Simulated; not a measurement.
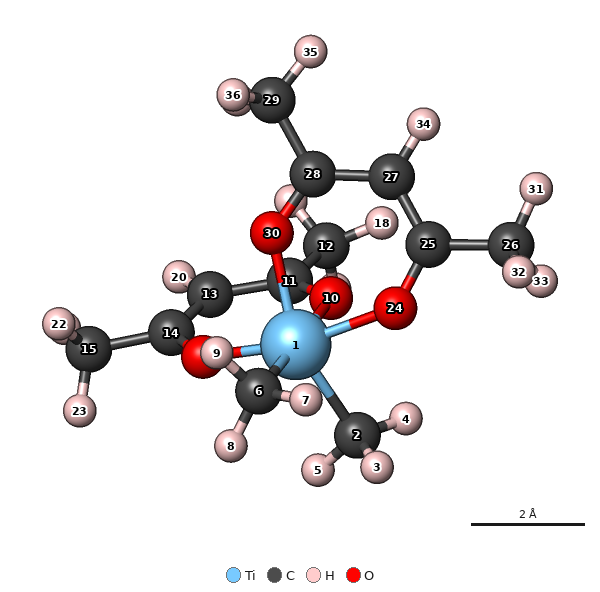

Figure 1. The input geometry (ball-and-stick view, seen at a tilt; atoms are numbered from 1 in the order of the input). Sticks mark near contacts.

C₁₂H₂₀O₄Ti: molecular dynamics (part 1 of 3)

The run: molecular dynamics of C₁₂H₂₀O₄Ti (cis-TiMe2(acac)2). Method and program: RKS r2SCAN-d3bjatm/6-31G*.

The geometry comes from this level: PBE-D4/def2-SVP. Figures and captions count atoms from 1; the log counts them from 0 in places.

## The input
```yaml
crystal:
  periodic: [false, false, false]
  atoms:
    - {symbol: Ti, position_ang: [1.085589, 0.075190, 0.792010]}
    - {symbol: C, position_ang: [0.572949, -0.367258, 2.784170]}
    - {symbol: H, position_ang: [1.476990, -0.842894, 3.222424]}
    - {symbol: H, position_ang: [-0.296717, -1.042665, 2.885937]}
    - {symbol: H, position_ang: [0.366958, 0.599289, 3.292768]}
    - {symbol: C, position_ang: [3.154197, 0.316011, 0.987298]}
    - {symbol: H, position_ang: [3.649839, -0.650909, 1.215901]}
    - {symbol: H, position_ang: [3.370695, 1.040777, 1.801855]}
    - {symbol: H, position_ang: [3.566504, 0.720251, 0.036728]}
    - {symbol: O, position_ang: [-1.177223, -0.067049, 0.637102]}
    - {symbol: C, position_ang: [-1.989783, 0.849143, 0.355258]}
    - {symbol: C, position_ang: [-3.454832, 0.483100, 0.217095]}
    - {symbol: C, position_ang: [-1.617844, 2.229943, 0.185252]}
    - {symbol: C, position_ang: [-0.330741, 2.710796, 0.405483]}
    - {symbol: C, position_ang: [0.001357, 4.175011, 0.290464]}
    - {symbol: O, position_ang: [0.671873, 1.945212, 0.732528]}
    - {symbol: H, position_ang: [-3.941787, 1.036357, -0.610327]}
    - {symbol: H, position_ang: [-3.552733, -0.606680, 0.059480]}
    - {symbol: H, position_ang: [-3.992992, 0.750059, 1.151666]}
    - {symbol: H, position_ang: [-2.404238, 2.953227, -0.070883]}
    - {symbol: H, position_ang: [-0.876786, 4.789939, 0.021868]}
    - {symbol: H, position_ang: [0.795390, 4.313247, -0.472333]}
    - {symbol: H, position_ang: [0.422452, 4.535097, 1.251847]}
    - {symbol: O, position_ang: [1.089691, -1.914143, 0.546795]}
    - {symbol: C, position_ang: [0.578481, -2.692924, -0.335394]}
    - {symbol: C, position_ang: [0.553246, -4.158125, 0.017977]}
    - {symbol: C, position_ang: [0.106297, -2.240400, -1.585305]}
    - {symbol: C, position_ang: [0.282927, -0.900497, -1.993053]}
    - {symbol: C, position_ang: [-0.006620, -0.476871, -3.411672]}
    - {symbol: O, position_ang: [0.721676, 0.014863, -1.211794]}
    - {symbol: H, position_ang: [0.156805, -4.790134, -0.797362]}
    - {symbol: H, position_ang: [1.577849, -4.490524, 0.282213]}
    - {symbol: H, position_ang: [-0.067331, -4.298296, 0.927158]}
    - {symbol: H, position_ang: [-0.285005, -2.971993, -2.303978]}
    - {symbol: H, position_ang: [-0.427558, -1.294577, -4.024853]}
    - {symbol: H, position_ang: [0.929335, -0.113229, -3.884336]}
    - {symbol: H, position_ang: [-0.708920, 0.381624, -3.400008]}
basis:
  gaussian: {orbitals: "6-31G*"}
hamiltonian: {xc: {name: r2SCAN}, dispersion: d3bjatm}
md: {timestep: 0.5 fs, n_steps: 25, ensemble: nvt_nose_hoover, temperature: 500, initial_velocities: maxwell_boltzmann, seed: 488}
scf: {omitted_lower_state_checks: [starts]}
```

Run on 2 CPU threads, shared host.

Launched with:
```bash
dft run in.yaml --threads 2 --pin off --events-out ev --progress --plain --max-ram 22528MiB --backend cuda --devices 0, --max-vram 18GiB
```

## Output
```
Functional definition: r2SCAN
  name "r2SCAN"
  cite "Furness, Kaplan, Ning, Perdew & Sun, J. Phys. Chem. Lett. 11, 8208 (2020) doi:10.1021/acs.jpclett.0c02405"
  cite "Furness, Kaplan, Ning, Perdew & Sun, J. Phys. Chem. Lett. 11, 9248 (2020) doi:10.1021/acs.jpclett.0c03077"
  parent r2scan
  parameter k0 = 0.174
  parameter k1 = 0.065
  parameter a1 = 4.9479
  exchange = r2scan_x(k0 = k0, k1 = k1, a1 = a1)
  correlation = r2scan_c
these checks for a lower state are left out or cut short: starts
3810 factors; their error is unknown
mean field evaluation 1: about -44028.7278 eV, gradient 1.3e2 eV
mean field evaluation 2: about -43547.6114 eV, gradient 4.9e2 eV
mean field evaluation 4: about -43689.2949 eV, gradient 4.2e2 eV
mean field evaluation 8: about -44063.4829 eV, gradient 7.1e-1 eV
mean field -44063.48382055 eV, -1619.3031631031 hartree, gradient 1.5e-5 eV, S^2 0.000000; 0 other end points of the search recorded, 0 dependent functions left out
the calculation of the forces begins
reference -44063.48385093 eV, -1619.3031642196 hartree; 73, 73 occupied and 243, 243 virtual orbitals, 3810 factors
md step     0: t =     0.00 fs  T =   500.0 K  F+E_penalty+E_count = -44063.87069285 eV  E_kin = 2.262050 eV  conserved = -44061.60864287 eV  (51 SCF iters)
these checks for a lower state are left out or cut short: starts, cluster_reference, orbital_swaps, neighbouring_geometries, increment
3810 factors; their error is unknown
mean field evaluation 16: about -44063.4365 eV, gradient 6.9e-4 eV
mean field -44063.43646990 eV, -1619.3014229990 hartree, gradient 1.7e-5 eV, S^2 0.000000; 0 other end points of the search recorded, 0 dependent functions left out
the calculation of the forces begins
reference -44063.43650030 eV, -1619.3014241160 hartree; 73, 73 occupied and 243, 243 virtual orbitals, 3810 factors
md step     1: t =     0.50 fs  T =   489.7 K  F+E_penalty+E_count = -44063.82351075 eV  E_kin = 2.215489 eV  conserved = -44061.60802208 eV  (38 SCF iters)
[... from here on the SCF iterations and repeated set-up lines of each step are left out, up to the last step ...]
md step     2: t =     1.00 fs  T =   458.2 K  F+E_penalty+E_count = -44063.67900568 eV  E_kin = 2.073115 eV  conserved = -44061.60589389 eV  (37 SCF iters)
md step     3: t =     1.50 fs  T =   413.1 K  F+E_penalty+E_count = -44063.47167224 eV  E_kin = 1.869109 eV  conserved = -44061.60257748 eV  (38 SCF iters)
md step     4: t =     2.00 fs  T =   365.9 K  F+E_penalty+E_count = -44063.25411138 eV  E_kin = 1.655151 eV  conserved = -44061.59899989 eV  (37 SCF iters)
md step     5: t =     2.50 fs  T =   328.4 K  F+E_penalty+E_count = -44063.08206486 eV  E_kin = 1.485588 eV  conserved = -44061.59655957 eV  (38 SCF iters)
md step     6: t =     3.00 fs  T =   308.8 K  F+E_penalty+E_count = -44062.99319126 eV  E_kin = 1.397008 eV  conserved = -44061.59633091 eV  (39 SCF iters)
md step     7: t =     3.50 fs  T =   307.9 K  F+E_penalty+E_count = -44062.99113662 eV  E_kin = 1.393092 eV  conserved = -44061.59828041 eV  (39 SCF iters)
md step     8: t =     4.00 fs  T =   319.4 K  F+E_penalty+E_count = -44063.04595201 eV  E_kin = 1.444964 eV  conserved = -44061.60134128 eV  (38 SCF iters)
md step     9: t =     4.50 fs  T =   332.9 K  F+E_penalty+E_count = -44063.10987292 eV  E_kin = 1.506157 eV  conserved = -44061.60421850 eV  (38 SCF iters)
md step    10: t =     5.00 fs  T =   338.6 K  F+E_penalty+E_count = -44063.13722082 eV  E_kin = 1.531875 eV  conserved = -44061.60602636 eV  (39 SCF iters)
md step    11: t =     5.50 fs  T =   330.1 K  F+E_penalty+E_count = -44063.09880219 eV  E_kin = 1.493305 eV  conserved = -44061.60638056 eV  (39 SCF iters)
md step    12: t =     6.00 fs  T =   306.0 K  F+E_penalty+E_count = -44062.98871290 eV  E_kin = 1.384593 eV  conserved = -44061.60522010 eV  (38 SCF iters)
md step    13: t =     6.50 fs  T =   270.6 K  F+E_penalty+E_count = -44062.82553044 eV  E_kin = 1.224104 eV  conserved = -44061.60274929 eV  (39 SCF iters)
md step    14: t =     7.00 fs  T =   232.2 K  F+E_penalty+E_count = -44062.64869050 eV  E_kin = 1.050683 eV  conserved = -44061.59955026 eV  (38 SCF iters)
md step    15: t =     7.50 fs  T =   202.0 K  F+E_penalty+E_count = -44062.50871114 eV  E_kin = 0.913822 eV  conserved = -44061.59664792 eV  (38 SCF iters)
md step    16: t =     8.00 fs  T =   189.6 K  F+E_penalty+E_count = -44062.45091499 eV  E_kin = 0.857675 eV  conserved = -44061.59522038 eV  (39 SCF iters)
md step    17: t =     8.50 fs  T =   199.7 K  F+E_penalty+E_count = -44062.49741378 eV  E_kin = 0.903684 eV  conserved = -44061.59595795 eV  (39 SCF iters)
md step    18: t =     9.00 fs  T =   230.0 K  F+E_penalty+E_count = -44062.63677562 eV  E_kin = 1.040729 eV  conserved = -44061.59857726 eV  (39 SCF iters)
md step    19: t =     9.50 fs  T =   271.7 K  F+E_penalty+E_count = -44062.82824846 eV  E_kin = 1.229156 eV  conserved = -44061.60200719 eV  (38 SCF iters)
md step    20: t =    10.00 fs  T =   313.0 K  F+E_penalty+E_count = -44063.01788676 eV  E_kin = 1.416207 eV  conserved = -44061.60507264 eV  (39 SCF iters)
md step    21: t =    10.50 fs  T =   343.4 K  F+E_penalty+E_count = -44063.15676474 eV  E_kin = 1.553697 eV  conserved = -44061.60702461 eV  (39 SCF iters)
md step    22: t =    11.00 fs  T =   356.0 K  F+E_penalty+E_count = -44063.21333620 eV  E_kin = 1.610354 eV  conserved = -44061.60756609 eV  (39 SCF iters)
md step    23: t =    11.50 fs  T =   348.7 K  F+E_penalty+E_count = -44063.17887213 eV  E_kin = 1.577471 eV  conserved = -44061.60664000 eV  (39 SCF iters)
md step    24: t =    12.00 fs  T =   325.0 K  F+E_penalty+E_count = -44063.06858603 eV  E_kin = 1.470122 eV  conserved = -44061.60435251 eV  (39 SCF iters)
these checks for a lower state are left out or cut short: starts, cluster_reference, orbital_swaps, neighbouring_geometries, increment
3810 factors; their error is unknown
mean field -44062.53067876 eV, -1619.2681357886 hartree, gradient 1.7e-5 eV, S^2 0.000000; 0 other end points of the search recorded, 0 dependent functions left out
the calculation of the forces begins
reference -44062.53070915 eV, -1619.2681369052 hartree; 73, 73 occupied and 243, 243 virtual orbitals, 3810 factors
these checks for a lower state are left out or cut short: starts
3810 factors; their error is unknown
mean field evaluation 192: about -44062.5307 eV, gradient 4.4e-3 eV
mean field -44062.53067876 eV, -1619.2681357886 hartree, gradient 1.9e-5 eV, S^2 0.000000; 0 other end points of the search recorded, 0 dependent functions left out
the calculation of the forces begins
reference -44062.53070915 eV, -1619.2681369052 hartree; 73, 73 occupied and 243, 243 virtual orbitals, 3810 factors
md step    25: t =    12.50 fs  T =   292.8 K  F+E_penalty+E_count = -44062.91937381 eV  E_kin = 1.324715 eV  conserved = -44061.60116715 eV  (39 SCF iters)
```

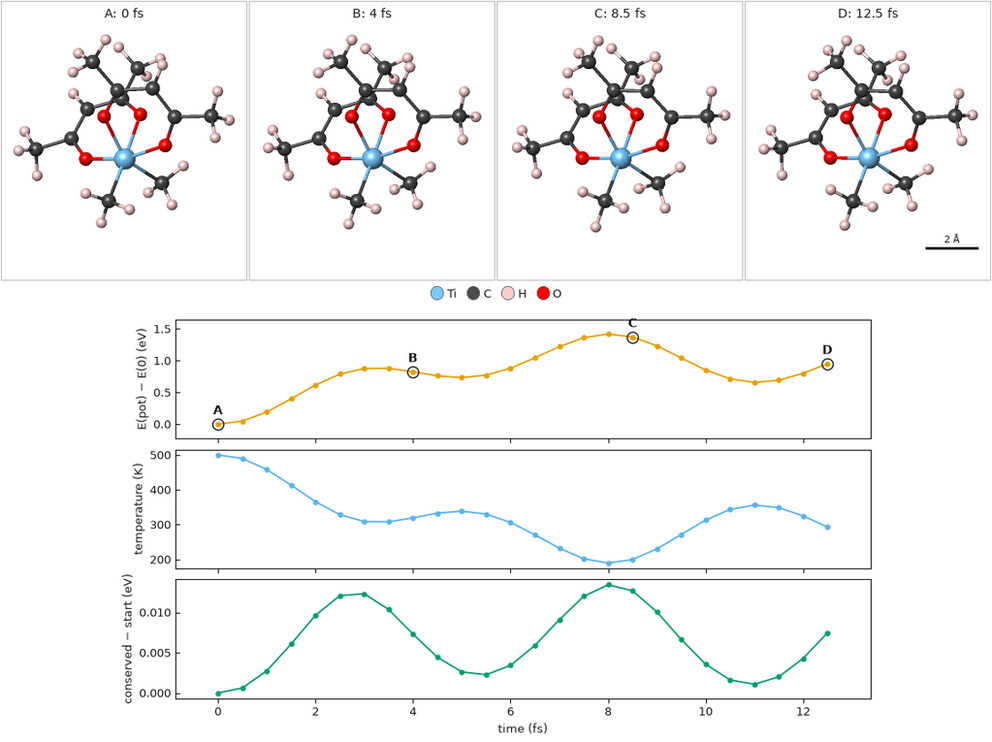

Figure 2. Frames of the molecular dynamics (ball-and-stick, seen at a tilt) above the curves, on which the letters mark them. The trajectory kept here has 26 frames over 12.5 fs. The temperature starts at 500 K, ranges from 190 to 500 K and averages 275 K over the second half. The potential energy ends 0.951 eV above its first value. The conserved quantity stays within 0.013 eV. After an unweighted best fit of the last frame on the first, the root-mean-square displacement is 0.16 Å, and H36 has moved furthest (0.38 Å).

```
Total energy: -44062.91940419 eV, -1619.2824211845 hartree
Atom 0 at     1.079200     0.047476     0.760595 Å, force    -0.130203     0.368678     0.877203 eV/Å
Atom 1 at     0.587297    -0.349450     2.791108 Å, force    -1.197354     0.017885    -1.813457 eV/Å
Atom 2 at     1.469776    -0.648208     3.249502 Å, force     1.964143    -0.759890     1.022845 eV/Å
Atom 3 at    -0.233811    -1.023948     3.017561 Å, force    -0.194220    -0.036571    -0.071242 eV/Å
Atom 4 at     0.370371     0.662372     3.043111 Å, force    -0.456605     1.107511     0.625278 eV/Å
Atom 5 at     3.150660     0.311259     1.005449 Å, force    -0.247928    -1.231842    -1.516569 eV/Å
Atom 6 at     3.637226    -0.685316     1.078056 Å, force    -0.230170     0.171843     0.018415 eV/Å
Atom 7 at     3.636856     0.943466     1.703297 Å, force     0.250242     0.933762     1.039460 eV/Å
Atom 8 at     3.416067     0.689896    -0.012081 Å, force    -0.087490    -0.050427     0.260290 eV/Å
Atom 9 at    -1.228907    -0.053800     0.679398 Å, force     0.772039    -0.264886    -0.153705 eV/Å
Atom 10 at    -1.980403     0.887525     0.360500 Å, force    -1.147081     0.302614    -0.361623 eV/Å
Atom 11 at    -3.457107     0.592828     0.177265 Å, force    -0.236190     0.426627     2.568848 eV/Å
Atom 12 at    -1.630780     2.272417     0.249977 Å, force     0.065887    -1.217409    -0.448528 eV/Å
Atom 13 at    -0.345735     2.691706     0.379601 Å, force     0.106034    -0.312919     0.693017 eV/Å
Atom 14 at    -0.046199     4.115673     0.258045 Å, force     1.042405     1.850214     0.513050 eV/Å
Atom 15 at     0.638783     1.915698     0.708493 Å, force     0.546041    -0.173640    -0.075101 eV/Å
Atom 16 at    -3.957759     1.243052    -0.515275 Å, force    -0.190628     0.388211    -0.637328 eV/Å
Atom 17 at    -3.686214    -0.454920    -0.000238 Å, force     0.105391    -0.170572    -0.023289 eV/Å
Atom 18 at    -3.877722     0.896174     1.221032 Å, force     0.272912    -0.676168    -1.512520 eV/Å
Atom 19 at    -2.341741     2.991464    -0.096882 Å, force    -0.644940     0.221297    -0.012991 eV/Å
Atom 20 at    -0.956714     4.731627     0.038135 Å, force     0.871185    -0.420435     0.059391 eV/Å
Atom 21 at     0.755989     4.248610    -0.503533 Å, force    -0.499759     0.174588     0.202277 eV/Å
Atom 22 at     0.429211     4.475215     1.230774 Å, force    -0.595106    -0.308536    -0.997445 eV/Å
Atom 23 at     1.014239    -1.946603     0.610996 Å, force     0.494541     0.419300     0.924942 eV/Å
Atom 24 at     0.627919    -2.716452    -0.313292 Å, force     0.271280    -0.430508    -0.347247 eV/Å
Atom 25 at     0.605415    -4.196537    -0.031527 Å, force     2.380917     0.126244     0.239914 eV/Å
Atom 26 at     0.260605    -2.231244    -1.551141 Å, force    -1.662250    -0.057836    -1.785105 eV/Å
Atom 27 at     0.242350    -0.887079    -1.957705 Å, force     1.877193    -0.772734    -0.160767 eV/Å
Atom 28 at    -0.069905    -0.445408    -3.355414 Å, force    -0.115350     1.666802    -0.423917 eV/Å
Atom 29 at     0.815811     0.014893    -1.256377 Å, force    -0.580809     0.484816     0.876012 eV/Å
Atom 30 at     0.408323    -4.794110    -0.913678 Å, force    -0.131211    -0.147358    -0.219547 eV/Å
Atom 31 at     1.604771    -4.531453     0.440259 Å, force    -1.325416     0.569475    -0.732695 eV/Å
Atom 32 at    -0.125151    -4.360795     0.719054 Å, force    -1.015986    -0.377549     0.882720 eV/Å
Atom 33 at    -0.128722    -2.918567    -2.296141 Å, force     0.000819    -0.272186     0.076364 eV/Å
Atom 34 at    -0.308757    -1.226157    -4.099292 Å, force     0.250630     0.141998     0.388833 eV/Å
Atom 35 at     0.832792     0.210481    -3.669246 Å, force    -1.461556    -1.085019     0.193966 eV/Å
Atom 36 at    -0.959470     0.260228    -3.293529 Å, force     0.878593    -0.605380    -0.169746 eV/Å
Dipole moment:    -0.618558    -0.011636    -0.784007 e Å
Checks for a lower state left out: starts
```

Time and hardware: the run behind this (37 atoms in its input) took 1.9 min of wall time on one NVIDIA H100 GPU, with 2 threads of AMD EPYC 7R13. The machine and GPU were shared, and the program was a development build.
